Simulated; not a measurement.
# MnSe: further runs on the relaxed cell

The task, for MnSe: fit an equation of state.

Program: an electronic-structure code. Level of theory: DFT r2SCAN, scalar-relativistic, plane waves, PAW. These are calculated values, not measurements.

1 further run of the same task is left out (set aside as unsound or not needed).

**1. Starting point**

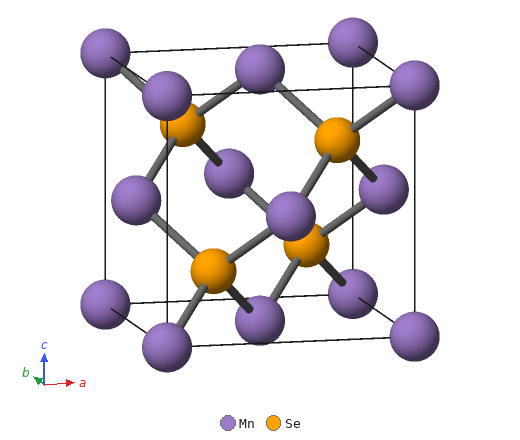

The starting structure, seen slightly off an axis (manganese light purple, selenium orange). Atoms on the faces are drawn again on the opposite ones. The cell drawn here is the conventional one.

As a file:

```cif
data_structure
_symmetry_space_group_name_H-M 'F-43m'
_symmetry_Int_Tables_number 216
_cell_length_a 5.9220
_cell_length_b 5.9220
_cell_length_c 5.9220
_cell_angle_alpha 90.000
_cell_angle_beta 90.000
_cell_angle_gamma 90.000
_cell_volume 207.69
loop_
_atom_site_label
_atom_site_type_symbol
_atom_site_symmetry_multiplicity
_atom_site_Wyckoff_symbol
_atom_site_fract_x
_atom_site_fract_y
_atom_site_fract_z
_atom_site_occupancy
Mn1 Mn 4 a 0.00000 0.00000 0.00000 1
Se1 Se 4 c 0.25000 0.25000 0.25000 1
```

This cell was relaxed beforehand with the same method: volume 25.96 Å³/atom, gap on the mesh 0.82 eV, site moments up to 4.4 μB.

**2. Volume × 0.97**

Contents of input.yaml:

```yaml
crystal:
  lattice:
    - [0.0, 2.931098436, 2.931098436]
    - [2.931098436, 0.0, 2.931098436]
    - [2.931098436, 2.931098436, 0.0]
  atoms:
    - { symbol: Mn, position: [0.0, 0.0, 0.0], spin: 4.86 }
    - { symbol: Se, position: [0.75, 0.75, 0.75] }
basis:
  ecutwfc: 500
kpoints:
  mp_grid: { grid: [10, 10, 10] }
hamiltonian:
  xc: r2scan
scf:
  occupations: { method: gaussian, width: 0.02 }
output:
  forces: true
  stress: true
  eigenvalues: true
  populations: true
magnetization:
  spin_polarized: true
```

The run is started by

```bash
$ dft run input.yaml --threads 1 --pin off --max-ram 2560MiB --backend cpu --events-out ev --progress --plain --runs-dir out
```

The log of the run, cut to the lines that bear on the results:

```text
Warning: RAYON_NUM_THREADS=1 ignored (pool sized by the plan → 1); use --threads N
[...]
Pseudopotentials: kind: paw
Pseudopotential: Mn, paw, valence charge 15, recommended cutoff 500 eV (meta_gga), Mn.paw
Pseudopotential: Se, paw, valence charge 16, recommended cutoff 500 eV (meta_gga), Se.paw
Functional definition: r2SCAN
[...]
Crystal: 2 atoms, lattice volume = 50.364 Å³
Basis set: ecut = 500 eV, 1243 PW (Γ), exchange–correlation on 128×128×128 points (64 copies of the dense FFT grid, shifted against one another)
Bands: 22, of which v1, the nominal top of the filled ones, is band 16 counted from 1 (15 counted from 0)
Symmetry: 24 space group operations
Space group: F-43m (ITA 216), of the structure as read, at distance tolerance 3.7e-5 Å
Magnetic group: BNS 216.74 (UNI 1576), of the structure as read, at distance tolerance 3.7e-5 Å
k-points: 47 of 1000 (time reversal used)
[...]
Starting moments: Σ|m| = 4.86 μB on 1 of 2 sites
[...]
SCF iter   1: F=—  HF=-9384.678011 eV  |F-HF|=—  |Δ(HF+E_count)|=         —  Δρ=6.43e-2 (↑6.43e-2 ↓4.30e-2)  dr2=5.29e0  dr2_τ=8.92e-3  dr2_m=8.80e-2  M=4.985 μB ∫|m|=4.990 μB  β_m=1.00  ethr=3.10e-3  ⟨swp⟩=5.3  Hψ=8757  notcnv=0
[...]
spin=Collinear: Kerker preconditioning applied to the charge; magnetization (m = ρ↑ − ρ↓) channel mixes plain (no charge-response kernel on spin).
[...]
SCF iter  13: F=-9383.862637 eV  HF=-9383.862637 eV  |F-HF|=7.93e-9  |Δ(HF+E_count)|=   1.01e-7  Δρ=1.96e-6 (↑1.96e-6 ↓1.41e-6)  dr2=5.04e-9  dr2_τ=6.18e-11  dr2_m=1.07e-10  M=5.000 μB ∫|m|=5.003 μB  ethr=3.22e-11  ⟨swp⟩=4.4  Hψ=7968  notcnv=0
[...]
this state was not tested for a lower state beside it, because the mixer in use, unlike msr1, does not test its closes by its own steps (another_mixer; see scf.mixing.algorithm and scf.lower_state_search)
SCF converged after 13 iterations
Magnetization: 5.0000 μB (18.0000 up, 13.0000 down)
Absolute magnetization: 5.0002 μB (∫|ρ↑−ρ↓|, with the PAW one-centre terms)
Spin contamination: 0.0160 ħ² per cell (⟨S²⟩ above its minimum at these occupations)
Per-site moments (μB) at R_I (Å): [(4.389082433458004, 1.0470923539596448), (0.07403288074521061, 1.0470923539596448)]
Free energy (F): -9383.862637 eV
[...]
E sigma→0 (E₀):  -9383.862637 eV
Fermi energy:    8.212888 eV
[...]
--- Forces (eV/Å), atoms counted from 1 ---
  atom   1  Mn    -0.00000000     0.00000000    -0.00000000
  atom   2  Se     0.00000000    -0.00000000     0.00000000
[...]
--- Stress (GPa, compression-positive) ---
        1.825332      -0.000000      -0.000000
        0.000000       1.825332       0.000000
       -0.000000       0.000000       1.825332
  P = ⅓ Tr σ = 1.8253 GPa (18.253 kbar)
--- Band table (eV; the first three rows and the last of 94) ---
  k-point 0 ↑: bands = ["-77.9065", "-45.3908", "-45.3908", "-45.3908", "-40.5344", "-40.5344", "-40.5344", "-40.5291", "-40.5291", "-6.4910", "2.7928", "2.7928", "2.7928", "4.0296", "4.0296", "7.8867", "7.8867", "7.8867", "8.7743", "13.6154", "13.6154", "13.6154"]
[...]
--- Löwdin populations: 2 sites ---
  site symbol       q [e]    m [muB]
     0     Mn     13.8737     4.7107
     1     Se     16.9890     0.2126
  spilling = 0.004429 (of n_electrons = 31.000000)
```

It took 76 s on 1 thread of Intel Xeon at 2.50GHz (Skylake/Cascade Lake), shared host; peak memory 0.62 GiB.

Per atom:

```
atom  moment in the atom's sphere (μB)  Löwdin electrons
 Mn1                              4.39             13.87
 Se2                              0.07             16.99
```

**3. Variant: mixing.algorithm broyden, mixing.beta 0.2, mixing.ndim 16**

input.yaml, as its differences from that of step 2:

```diff
@@ -16,7 +16,7 @@
   occupations: { method: gaussian, width: 0.02 }
+  mixing: { algorithm: broyden, beta: 0.2, ndim: 16 }
 output:
   forces: true
+  eigenvalues: true
   stress: true
-  eigenvalues: true
-  populations: true
 magnetization:
```

The run is started by

```bash
$ dft run input.yaml --threads 1 --pin off --max-ram 2560MiB --backend cpu --events-out ev --progress --plain --runs-dir out
```

The log of the run, cut to the lines that bear on the results:

```text
Warning: RAYON_NUM_THREADS=1 ignored (pool sized by the plan → 1); use --threads N
[...]
Pseudopotentials: kind: paw
Pseudopotential: Mn, paw, valence charge 15, recommended cutoff 500 eV (meta_gga), Mn.paw
Pseudopotential: Se, paw, valence charge 16, recommended cutoff 500 eV (meta_gga), Se.paw
Functional definition: r2SCAN
[...]
Crystal: 2 atoms, lattice volume = 50.364 Å³
Basis set: ecut = 500 eV, 1243 PW (Γ), exchange–correlation on 128×128×128 points (64 copies of the dense FFT grid, shifted against one another)
Bands: 22, of which v1, the nominal top of the filled ones, is band 16 counted from 1 (15 counted from 0)
Symmetry: 24 space group operations
Space group: F-43m (ITA 216), of the structure as read, at distance tolerance 3.7e-5 Å
Magnetic group: BNS 216.74 (UNI 1576), of the structure as read, at distance tolerance 3.7e-5 Å
k-points: 47 of 1000 (time reversal used)
[...]
SCF converged after 15 iterations
Magnetization: 5.0000 μB (18.0000 up, 13.0000 down)
Absolute magnetization: 5.0002 μB (∫|ρ↑−ρ↓|, with the PAW one-centre terms)
Spin contamination: 0.0160 ħ² per cell (⟨S²⟩ above its minimum at these occupations)
Per-site moments (μB) at R_I (Å): [(4.389083309409669, 1.0470923539596448), (0.0740287125313666, 1.0470923539596448)]
Free energy (F): -9383.862637 eV
[...]
E sigma→0 (E₀):  -9383.862637 eV
Fermi energy:    8.212905 eV
[...]
--- Forces (eV/Å), atoms counted from 1 ---
  atom   1  Mn    -0.00000000     0.00000000     0.00000000
  atom   2  Se     0.00000000    -0.00000000     0.00000000
[...]
--- Stress (GPa, compression-positive) ---
        1.825364      -0.000000      -0.000000
        0.000000       1.825364       0.000000
       -0.000000       0.000000       1.825364
  P = ⅓ Tr σ = 1.8254 GPa (18.254 kbar)
--- Band table (eV; the first three rows and the last of 94) ---
[... band rows left out ...]
[...]
```

Run time: 76 s. Hardware: 1 thread of Intel Xeon at 2.50GHz (Skylake/Cascade Lake), shared host; peak memory 0.63 GiB.

```
    run     ending  energy change  pressure (GPa)  gap (eV)  abs. moment (μB)  force (eV/Å)  cycles  time
 step 2  converged              0             1.8      0.65              5.00          0.00      13  76 s
variant  converged   0.0 meV/atom             1.8      0.65              5.00          0.00      15  76 s
```

With the changed mixing the energy agrees within 0.5 meV/atom. Cost: 15 SCF cycles against 13.

**4. The cell scaled to 1.03 of its volume**

input.yaml, as its differences from that of step 2:

```diff
@@ -2,5 +2,5 @@
   lattice:
-    - [0.0, 2.931098436, 2.931098436]
-    - [2.931098436, 0.0, 2.931098436]
-    - [2.931098436, 2.931098436, 0.0]
+    - [0.0, 2.9903285037, 2.9903285037]
+    - [2.9903285037, 0.0, 2.9903285037]
+    - [2.9903285037, 2.9903285037, 0.0]
   atoms:
```

The run is started by

```bash
$ dft run input.yaml --threads 1 --pin off --max-ram 2560MiB --backend cpu --events-out ev --progress --plain --runs-dir out
```

The log of the run, cut to the lines that bear on the results:

```text
Warning: RAYON_NUM_THREADS=1 ignored (pool sized by the plan → 1); use --threads N
[...]
Pseudopotentials: kind: paw
Pseudopotential: Mn, paw, valence charge 15, recommended cutoff 500 eV (meta_gga), Mn.paw
Pseudopotential: Se, paw, valence charge 16, recommended cutoff 500 eV (meta_gga), Se.paw
Functional definition: r2SCAN
[...]
Crystal: 2 atoms, lattice volume = 53.479 Å³
Basis set: ecut = 500 eV, 1363 PW (Γ), exchange–correlation on 128×128×128 points (64 copies of the dense FFT grid, shifted against one another)
Bands: 22, of which v1, the nominal top of the filled ones, is band 16 counted from 1 (15 counted from 0)
Symmetry: 24 space group operations
Space group: F-43m (ITA 216), of the structure as read, at distance tolerance 3.8e-5 Å
Magnetic group: BNS 216.74 (UNI 1576), of the structure as read, at distance tolerance 3.8e-5 Å
k-points: 47 of 1000 (time reversal used)
[...]
Magnetization: 5.0000 μB (18.0000 up, 13.0000 down)
Absolute magnetization: 5.0002 μB (∫|ρ↑−ρ↓|, with the PAW one-centre terms)
Spin contamination: 0.0169 ħ² per cell (⟨S²⟩ above its minimum at these occupations)
Per-site moments (μB) at R_I (Å): [(4.444569960815847, 1.0682514355692745), (0.06300071722001852, 1.0682514355692745)]
Free energy (F): -9383.863850 eV
[...]
E sigma→0 (E₀):  -9383.863850 eV
Fermi energy:    7.403222 eV
[...]
--- Forces (eV/Å), atoms counted from 1 ---
  atom   1  Mn    -0.00000000     0.00000000    -0.00000000
  atom   2  Se     0.00000000    -0.00000000     0.00000000
[...]
--- Stress (GPa, compression-positive) ---
       -1.522911       0.000000      -0.000000
        0.000000      -1.522911       0.000000
       -0.000000       0.000000      -1.522911
  P = ⅓ Tr σ = -1.5229 GPa (-15.229 kbar)
--- Band table (eV; the first three rows and the last of 94) ---
[... band rows left out ...]
[...]
--- Löwdin populations: 2 sites ---
  site symbol       q [e]    m [muB]
     0     Mn     13.8604     4.7451
     1     Se     17.0049     0.1846
  spilling = 0.004343 (of n_electrons = 31.000000)
```

It took 70 s on 1 thread of Intel Xeon at 2.50GHz (Skylake/Cascade Lake), shared host; peak memory 0.62 GiB.

By site:

```
atom  moment in the atom's sphere (μB)  Löwdin electrons
 Mn1                              4.44             13.86
 Se2                              0.06             17.00
```

**5. Volume × 0.94**

input.yaml, as its differences from that of step 4:

```diff
@@ -2,5 +2,5 @@
   lattice:
-    - [0.0, 2.9903285037, 2.9903285037]
-    - [2.9903285037, 0.0, 2.9903285037]
-    - [2.9903285037, 2.9903285037, 0.0]
+    - [0.0, 2.9005639401, 2.9005639401]
+    - [2.9005639401, 0.0, 2.9005639401]
+    - [2.9005639401, 2.9005639401, 0.0]
   atoms:
```

The run is started by

```bash
$ dft run input.yaml --threads 1 --pin off --max-ram 2560MiB --backend cpu --events-out ev --progress --plain --runs-dir out
```

The log of the run, cut to the lines that bear on the results:

```text
Warning: RAYON_NUM_THREADS=1 ignored (pool sized by the plan → 1); use --threads N
[...]
Pseudopotentials: kind: paw
Pseudopotential: Mn, paw, valence charge 15, recommended cutoff 500 eV (meta_gga), Mn.paw
Pseudopotential: Se, paw, valence charge 16, recommended cutoff 500 eV (meta_gga), Se.paw
Functional definition: r2SCAN
[...]
Crystal: 2 atoms, lattice volume = 48.806 Å³
Basis set: ecut = 500 eV, 1243 PW (Γ), exchange–correlation on 120×120×120 points (64 copies of the dense FFT grid, shifted against one another)
Bands: 22, of which v1, the nominal top of the filled ones, is band 16 counted from 1 (15 counted from 0)
Symmetry: 24 space group operations
Space group: F-43m (ITA 216), of the structure as read, at distance tolerance 3.7e-5 Å
Magnetic group: BNS 216.74 (UNI 1576), of the structure as read, at distance tolerance 3.7e-5 Å
k-points: 47 of 1000 (time reversal used)
[...]
Magnetization: 5.0000 μB (18.0000 up, 13.0000 down)
Absolute magnetization: 5.0001 μB (∫|ρ↑−ρ↓|, with the PAW one-centre terms)
Spin contamination: 0.0156 ħ² per cell (⟨S²⟩ above its minimum at these occupations)
Per-site moments (μB) at R_I (Å): [(4.358676212447382, 1.0361843486889197), (0.07989910208954605, 1.0361843486889197)]
Free energy (F): -9383.834866 eV
[...]
E sigma→0 (E₀):  -9383.834866 eV
Fermi energy:    8.617709 eV
[...]
--- Forces (eV/Å), atoms counted from 1 ---
  atom   1  Mn    -0.00000000     0.00000000    -0.00000000
  atom   2  Se     0.00000000    -0.00000000     0.00000000
[...]
--- Stress (GPa, compression-positive) ---
        3.944752      -0.000000      -0.000000
        0.000000       3.944752       0.000000
       -0.000000       0.000000       3.944752
  P = ⅓ Tr σ = 3.9448 GPa (39.448 kbar)
--- Band table (eV; the first three rows and the last of 94) ---
[... band rows left out ...]
[...]
--- Löwdin populations: 2 sites ---
  site symbol       q [e]    m [muB]
     0     Mn     13.8814     4.6916
     1     Se     16.9796     0.2281
  spilling = 0.004486 (of n_electrons = 31.000000)
```

It took 71 s on 1 thread of Intel Xeon at 2.50GHz (Skylake/Cascade Lake), shared host; peak memory 0.58 GiB.

**6. Point at V/V0 = 1.06**

input.yaml, as its differences from that of step 5:

```diff
@@ -2,5 +2,5 @@
   lattice:
-    - [0.0, 2.9005639401, 2.9005639401]
-    - [2.9005639401, 0.0, 2.9005639401]
-    - [2.9005639401, 2.9005639401, 0.0]
+    - [0.0, 3.0190834264, 3.0190834264]
+    - [3.0190834264, 0.0, 3.0190834264]
+    - [3.0190834264, 3.0190834264, 0.0]
   atoms:
```

The run is started by

```bash
$ dft run input.yaml --threads 1 --pin off --max-ram 2560MiB --backend cpu --events-out ev --progress --plain --runs-dir out
```

The log of the run, cut to the lines that bear on the results:

```text
Warning: RAYON_NUM_THREADS=1 ignored (pool sized by the plan → 1); use --threads N
[...]
Pseudopotentials: kind: paw
Pseudopotential: Mn, paw, valence charge 15, recommended cutoff 500 eV (meta_gga), Mn.paw
Pseudopotential: Se, paw, valence charge 16, recommended cutoff 500 eV (meta_gga), Se.paw
Functional definition: r2SCAN
[...]
Crystal: 2 atoms, lattice volume = 55.037 Å³
Basis set: ecut = 500 eV, 1411 PW (Γ), exchange–correlation on 128×128×128 points (64 copies of the dense FFT grid, shifted against one another)
Bands: 22, of which v1, the nominal top of the filled ones, is band 16 counted from 1 (15 counted from 0)
Symmetry: 24 space group operations
Space group: F-43m (ITA 216), of the structure as read, at distance tolerance 3.8e-5 Å
Magnetic group: BNS 216.74 (UNI 1576), of the structure as read, at distance tolerance 3.8e-5 Å
k-points: 47 of 1000 (time reversal used)
[...]
Magnetization: 5.0000 μB (18.0000 up, 13.0000 down)
Absolute magnetization: 5.0002 μB (∫|ρ↑−ρ↓|, with the PAW one-centre terms)
Spin contamination: 0.0174 ħ² per cell (⟨S²⟩ above its minimum at these occupations)
Per-site moments (μB) at R_I (Å): [(4.469911122029212, 1.0785237141553736), (0.057798856420024, 1.0785237141553736)]
Free energy (F): -9383.842487 eV
[...]
E sigma→0 (E₀):  -9383.842487 eV
Fermi energy:    6.979941 eV
[...]
--- Forces (eV/Å), atoms counted from 1 ---
  atom   1  Mn    -0.00000000     0.00000000     0.00000000
  atom   2  Se     0.00000000    -0.00000000     0.00000000
[...]
--- Stress (GPa, compression-positive) ---
       -2.838820       0.000000      -0.000000
       -0.000000      -2.838820       0.000000
       -0.000000       0.000000      -2.838820
  P = ⅓ Tr σ = -2.8388 GPa (-28.388 kbar)
--- Band table (eV; the first three rows and the last of 94) ---
[... band rows left out ...]
[...]
--- Löwdin populations: 2 sites ---
  site symbol       q [e]    m [muB]
     0     Mn     13.8547     4.7606
     1     Se     17.0116     0.1718
  spilling = 0.004312 (of n_electrons = 31.000000)
```

Run time: 62 s. Hardware: 1 thread of Intel Xeon at 2.50GHz (Skylake/Cascade Lake), shared host; peak memory 0.61 GiB.

By site:

```
atom  moment in the atom's sphere (μB)  Löwdin electrons
 Mn1                              4.47             13.85
 Se2                              0.06             17.01
```

**7. Changing settings: mp_grid.grid [7, 7, 7]**

input.yaml, as its differences from that of step 6:

```diff
@@ -11,3 +11,3 @@
 kpoints:
-  mp_grid: { grid: [10, 10, 10] }
+  mp_grid: { grid: [7, 7, 7] }
 hamiltonian:
@@ -18,5 +18,4 @@
   forces: true
+  eigenvalues: true
   stress: true
-  eigenvalues: true
-  populations: true
 magnetization:
```

The run is started by

```bash
$ dft run input.yaml --threads 1 --pin off --max-ram 2560MiB --backend cpu --events-out ev --progress --plain --runs-dir out
```

The log of the run, cut to the lines that bear on the results:

```text
Warning: RAYON_NUM_THREADS=1 ignored (pool sized by the plan → 1); use --threads N
[...]
Pseudopotentials: kind: paw
Pseudopotential: Mn, paw, valence charge 15, recommended cutoff 500 eV (meta_gga), Mn.paw
Pseudopotential: Se, paw, valence charge 16, recommended cutoff 500 eV (meta_gga), Se.paw
Functional definition: r2SCAN
[...]
Crystal: 2 atoms, lattice volume = 55.037 Å³
Basis set: ecut = 500 eV, 1411 PW (Γ), exchange–correlation on 128×128×128 points (64 copies of the dense FFT grid, shifted against one another)
Bands: 22, of which v1, the nominal top of the filled ones, is band 16 counted from 1 (15 counted from 0)
Symmetry: 24 space group operations
Space group: F-43m (ITA 216), of the structure as read, at distance tolerance 3.8e-5 Å
Magnetic group: BNS 216.74 (UNI 1576), of the structure as read, at distance tolerance 3.8e-5 Å
k-points: 20 of 343 (time reversal used)
[...]
SCF converged after 11 iterations
Magnetization: 5.0000 μB (18.0000 up, 13.0000 down)
Absolute magnetization: 5.0002 μB (∫|ρ↑−ρ↓|, with the PAW one-centre terms)
Spin contamination: 0.0173 ħ² per cell (⟨S²⟩ above its minimum at these occupations)
Per-site moments (μB) at R_I (Å): [(4.469863855703863, 1.0785237141553736), (0.05815755173263511, 1.0785237141553736)]
Free energy (F): -9383.841946 eV
[...]
E sigma→0 (E₀):  -9383.841946 eV
Fermi energy:    6.980440 eV
[...]
--- Forces (eV/Å), atoms counted from 1 ---
  atom   1  Mn    -0.00000000     0.00000000     0.00000000
  atom   2  Se     0.00000000     0.00000000     0.00000000
[...]
--- Stress (GPa, compression-positive) ---
       -2.836661      -0.000000      -0.000000
        0.000000      -2.836661       0.000000
       -0.000000       0.000000      -2.836661
  P = ⅓ Tr σ = -2.8367 GPa (-28.367 kbar)
--- Band table (eV; the first three rows and the last of 40) ---
[... band rows left out ...]
[...]
```

Run time: 33 s. Hardware: 1 thread of Intel Xeon at 2.50GHz (Skylake/Cascade Lake), shared host; peak memory 0.53 GiB.

```
    run     ending  energy change  pressure (GPa)  gap (eV)  abs. moment (μB)  force (eV/Å)  cycles  time
 step 6  converged              0            -2.8      0.82              5.00          0.00      11  62 s
variant  converged  +0.3 meV/atom            -2.8      0.82              5.00          0.00      11  33 s
```

Changing the k-point mesh hardly moves the energy: +0.3 meV/atom. Cost: 33 s against 62 s.

**8. Fit of the equation of state**

```
volume (Å³/atom)  energy above the lowest point (meV/atom)  pressure (GPa)  gap on the mesh (eV)  largest moment (μB)
          24.403                                      18.3            3.94                  0.46                 4.36
          25.182                                       4.4            1.83                  0.65                 4.39
          25.961                                       0.0            0.02                  0.82                 4.42
          26.740                                       3.8           -1.52                  0.84                 4.45
          27.519                                      14.4           -2.84                  0.82                 4.47
```

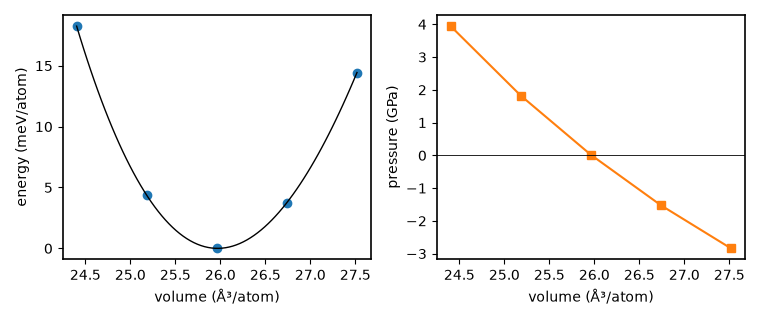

Energy with the third-order Birch-Murnaghan fit and pressure against volume.

**9. Summary of results**

```
                                                                                   quantity          value
                                                              equilibrium volume of the fit  25.97 Å³/atom
                                                                               bulk modulus         55 GPa
                                                                    its pressure derivative            4.3
step 3, run with mixing.algorithm broyden, mixing.beta 0.2, mixing.ndim 16 (against step 2)   0.0 meV/atom
                                   step 7, run with mp_grid.grid [7, 7, 7] (against step 6)  +0.3 meV/atom
```

The fit puts the minimum at 25.97 Å³/atom with B = 55 GPa and B' = 4.3. The gap on the mesh goes from 0.46 eV at the smallest volume to 0.82 eV at the largest. The magnetic state reached may not be the lowest one.
